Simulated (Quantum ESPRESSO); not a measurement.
## CsBr (Pm-3m): how pressure shifts the optical phonon

By how much does an optical zone-centre mode of CsBr (Pm-3m) shift under hydrostatic pressure?

Calculated with Quantum ESPRESSO 7.5; DFT LDA, scalar-relativistic, plane waves, PseudoDojo norm-conserving pseudopotentials.

The database entry behind the starting cell differs from later determinations by our own check (0.1 to 0.3 % short, probably kX units), so it need not match the best structure at ambient conditions.

## Step 1: The relaxed structure

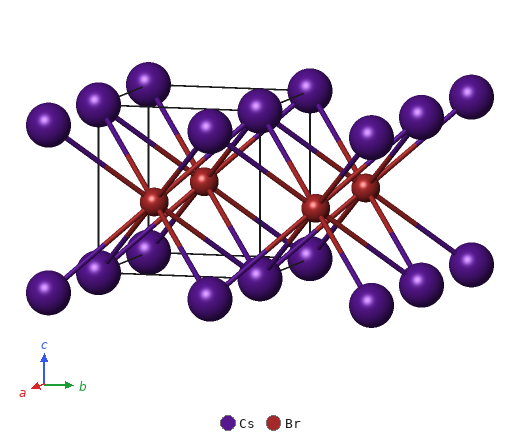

Start, viewed slightly off an axis; caesium purple, bromine red. 2×2×1 cells are drawn. Some periodic images of atoms are drawn too.

This is the cell after its relaxation at this level of theory, not the database cell from which that began.

## Step 2: Runs at several volumes

The relaxed cell is scaled uniformly; in this structure symmetry fixes all atoms, so nothing has to be relaxed anew. Each volume gets a ground state and a response at Γ. The mode followed is the highest one without the macroscopic field, of symmetry T1u; longitudinal polar modes lie higher. Cutoff 53 Ry, k mesh 8×8×8.

From the response at V/V₀ = 0.97:

What it wrote:

```text
[banners, grids, parts of the stress and lines that vanish by symmetry left out]
Program PHONON v.7.5
     Reading xml data from directory:

[...]
Exchange-correlation= PW
                           (   1   4   0   0   0   0   0)
[...]
kinetic-energy cut-off    =      53.0000  Ry
     charge density cut-off    =     212.0000  Ry
     convergence threshold     =      1.0E-18
[...]
Exchange-correlation= PW
                           (   1   4   0   0   0   0   0)
[...]
q = (   0.0000000   0.0000000   0.0000000 )
     49 Sym.Ops. (with q -> -q+G )
     G cutoff =  321.7017  (  24111 G-vectors)     FFT grid: ( 36, 36, 36)
     number of k points=    35
[...]
Mode symmetry, O_h (m-3m)  point group:
[...]
Dielectric constant
[...]
End of electric fields calculation
          Dielectric constant in cartesian axis
          (       3.461880623       0.000000000       0.000000000 )
          (       0.000000000       3.461880623       0.000000000 )
          (       0.000000000       0.000000000       3.461880623 )
          Effective charges (d Force / dE) in cartesian axis without acoustic sum rule applied (asr)
           atom    1  Cs    Mean Z*:        1.33512
      Ex  (        1.33512        0.00000        0.00000 )
      Ey  (        0.00000        1.33512        0.00000 )
      Ez  (        0.00000        0.00000        1.33512 )
           atom    2  Br    Mean Z*:       -1.33653
      Ex  (       -1.33653        0.00000        0.00000 )
      Ey  (        0.00000       -1.33653        0.00000 )
      Ez  (        0.00000        0.00000       -1.33653 )
          Effective charges Sum: Mean:       -0.00140
[...]
Effective charges (d Force / dE) in cartesian axis with asr applied:
           atom    1  Cs    Mean Z*:        1.33582
[...]
atom    2  Br    Mean Z*:       -1.33582
[...]
Representation #   1 modes #   1   2   3
[...]
End of self-consistent calculation
     Convergence has been achieved
     Representation #   2 modes #   4   5   6
[...]
End of self-consistent calculation
     Convergence has been achieved
[...]
Dielectric constant in cartesian axis
          (       3.461880623       0.000000000       0.000000000 )
          (       0.000000000       3.461880623       0.000000000 )
          (       0.000000000       0.000000000       3.461880623 )
          Effective charges (d Force / dE) in cartesian axis without acoustic sum rule applied (asr)
           atom    1  Cs    Mean Z*:        1.33512
      Ex  (        1.33512        0.00000        0.00000 )
      Ey  (        0.00000        1.33512        0.00000 )
      Ez  (        0.00000        0.00000        1.33512 )
           atom    2  Br    Mean Z*:       -1.33653
      Ex  (       -1.33653        0.00000        0.00000 )
      Ey  (        0.00000       -1.33653        0.00000 )
      Ez  (        0.00000        0.00000       -1.33653 )
          Effective charges Sum: Mean:       -0.00140
[...]
Effective charges (d Force / dE) in cartesian axis with asr applied:
           atom    1  Cs    Mean Z*:        1.33582
[...]
atom    2  Br    Mean Z*:       -1.33582
[...]
q = (    0.000000000   0.000000000   0.000000000 )
[...]
freq (    1) =       0.012428 [THz] =       0.414567 [cm-1]
     freq (    2) =       0.012428 [THz] =       0.414567 [cm-1]
     freq (    3) =       0.012428 [THz] =       0.414567 [cm-1]
     freq (    4) =       2.659373 [THz] =      88.707149 [cm-1]
     freq (    5) =       2.659373 [THz] =      88.707149 [cm-1]
     freq (    6) =       2.659373 [THz] =      88.707149 [cm-1]
[...]
Mode symmetry, O_h (m-3m)  point group:
     freq (   1-   3) =          0.4  [cm-1]   --> T_1u G_15  G_4- I
     freq (   4-   6) =         88.7  [cm-1]   --> T_1u G_15  G_4- I

   JOB DONE.
```

One volume, V/V₀ = 1, is held back as a test.

```tsv
V/V₀	volume (Å³/atom)	pressure (GPa)	ω (cm⁻¹)
0.97	34.355	0.70	88.71
1	35.417	0.00	held back
1.03	36.480	-0.58	75.03
```

## Step 3: The fit

The mode Grüneisen parameter is γ = −d ln ω / d ln V.

```tsv
ln(V/V₀)	ln ω
-0.0305	4.4854
0.0296	4.3179
```

A straight line through these points has the slope -2.791, so γ = 2.79; at V/V₀ = 1 it predicts ω = exp(4.4004 + 0.0000) = 81.48 cm⁻¹.

A parabola of pressure against ln V through V/V₀ = 0.97, 1 and 1.03 gives the bulk modulus B = −dP/d ln V = 21.2 GPa at V₀. With ω₀ from the fitted line the pressure coefficient follows as dω/dP = γ ω₀ / B = 2.79 × 81.5 / 21.2 = 10.7 cm⁻¹/GPa.

## Step 4: The run that was held back

What it wrote:

```text
[banners, grids, parts of the stress and lines that vanish by symmetry left out]
[banner, memory and clock lines left out]
Program PHONON v.7.5

[...]
Exchange-correlation= PW
                           (   1   4   0   0   0   0   0)
[...]
(  10 q-points):
[...]
kinetic-energy cut-off    =      53.0000  Ry
     charge density cut-off    =     212.0000  Ry
     convergence threshold     =      1.0E-18
[...]
Exchange-correlation= PW
                           (   1   4   0   0   0   0   0)
[...]
q = (   0.0000000   0.0000000   0.0000000 )
     49 Sym.Ops. (with q -> -q+G )
     G cutoff =  328.3010  (  24885 G-vectors)     FFT grid: ( 40, 40, 40)
     number of k points=    35
[...]
Mode symmetry, O_h (m-3m)  point group:
[...]
Dielectric constant
[...]
End of electric fields calculation
          Dielectric constant in cartesian axis
          (       3.387011276       0.000000000      -0.000000000 )
          (      -0.000000000       3.387011276       0.000000000 )
          (       0.000000000       0.000000000       3.387011276 )
          Effective charges (d Force / dE) in cartesian axis without acoustic sum rule applied (asr)
           atom    1  Cs    Mean Z*:        1.33101
      Ex  (        1.33101       -0.00000        0.00000 )
      Ey  (        0.00000        1.33101       -0.00000 )
      Ez  (       -0.00000        0.00000        1.33101 )
           atom    2  Br    Mean Z*:       -1.33240
      Ex  (       -1.33240        0.00000        0.00000 )
      Ey  (        0.00000       -1.33240       -0.00000 )
[...]
Mode symmetry, C_4v (4mm)  point group:
[...]
Representation #   1 mode #   1
[...]
Convergence has been achieved
     Representation #   2 mode #   2
[...]
Convergence has been achieved
     Representation #   3 modes #   3   4
[...]
Convergence has been achieved
     Representation #   4 modes #   5   6
[...]
Convergence has been achieved
[...]
q = (    0.250000000  -0.500000000  -0.500000000 )
[...]
freq (    5) =       2.713433 [THz] =      90.510381 [cm-1]
     freq (    6) =       2.713433 [THz] =      90.510381 [cm-1]
[...]
Mode symmetry, C_4v (4mm)  point group:
     freq (   1-   1) =         54.3  [cm-1]   --> A_1  G_1 D_1
     freq (   2-   3) =         55.8  [cm-1]   --> E    G_5 D_5
     freq (   4-   4) =         77.9  [cm-1]   --> B_2  G_4 D_2'
     freq (   5-   6) =         90.5  [cm-1]   --> E    G_5 D_5
[...]
Mode symmetry, O_h (m-3m)  point group:
[...]
Representation #   1 modes #   1   2   3
[...]
End of self-consistent calculation
     Convergence has been achieved
     Representation #   2 modes #   4   5   6
[...]
End of self-consistent calculation
     Convergence has been achieved
[...]
q = (   -0.500000000  -0.500000000  -0.500000000 )
[...]
freq (    1) =       1.878168 [THz] =      62.648947 [cm-1]
     freq (    2) =       1.878168 [THz] =      62.648947 [cm-1]
     freq (    3) =       1.878168 [THz] =      62.648947 [cm-1]
     freq (    4) =       2.604158 [THz] =      86.865362 [cm-1]
     freq (    5) =       2.604158 [THz] =      86.865362 [cm-1]
     freq (    6) =       2.604158 [THz] =      86.865362 [cm-1]
[...]
Mode symmetry, O_h (m-3m)  point group:
     freq (   1-   3) =         62.6  [cm-1]   --> T_1u G_15  G_4-
     freq (   4-   6) =         86.9  [cm-1]   --> T_2g G_25' G_5+
```

It gives 81.73 cm⁻¹ against the predicted 81.48 cm⁻¹, a miss of 0.2 cm⁻¹.

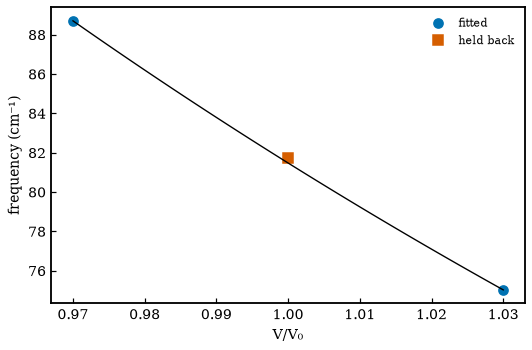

Frequency against volume, with the power-law fit.

## Step 5: Outcome

| Item | Value |
| --- | --- |
| mode Grüneisen parameter | 2.791 |
| bulk modulus | 21.2 GPa |
| pressure coefficient | 10.7 cm⁻¹/GPa |

The highest optical mode of CsBr (Pm-3m) without the LO-TO term stiffens by 10.7 cm⁻¹ a GPa near the relaxed volume, with γ = 2.79. The power law meets all 3 runs within 0.31 %; between neighbouring volumes γ runs from 2.69 to 2.89. Such a coefficient turns a measured shift of this mode into a hydrostatic stress; uniaxial or biaxial stress splits the mode and needs deformation potentials. These are harmonic values at zero temperature for the structure held cubic, which a run at Γ can't show to be stable; the bulk modulus rests on three points.

Measured cost of this study's runs, whether or not they are used above (LDA, CsBr, 2 atoms, k-mesh 8×8×8, cutoff 53 Ry), all on 4 MPI ranks of Arm Neoverse V1, shared host:

| program | run | q-mesh | runs | wall time |
| --- | --- | --- | --- | --- |
| Quantum ESPRESSO's pw.x | SCF | – | 3 | 6.8 to 7.8 s each |
| Quantum ESPRESSO's ph.x | phonons by linear response | 4×4×4 | 1 | 38 min |
| Quantum ESPRESSO's ph.x | phonons by linear response | – | 2 | 82 s to 1.7 min each |

Each time is that of one step. Some steps read the files of earlier runs, which need not all be listed here.

[Host names and launcher messages were left out of these logs when they were recorded.]

[Logs are printed without paths, hosts, clocks, repeated set-up lines and the standing remarks that a program may print on its own settings, such as how far it seeks lower states.]

[Hosts, paths, dates, database ids (printed as entryN), source tags and the programs' standing remarks are cut or masked in the printed files.]
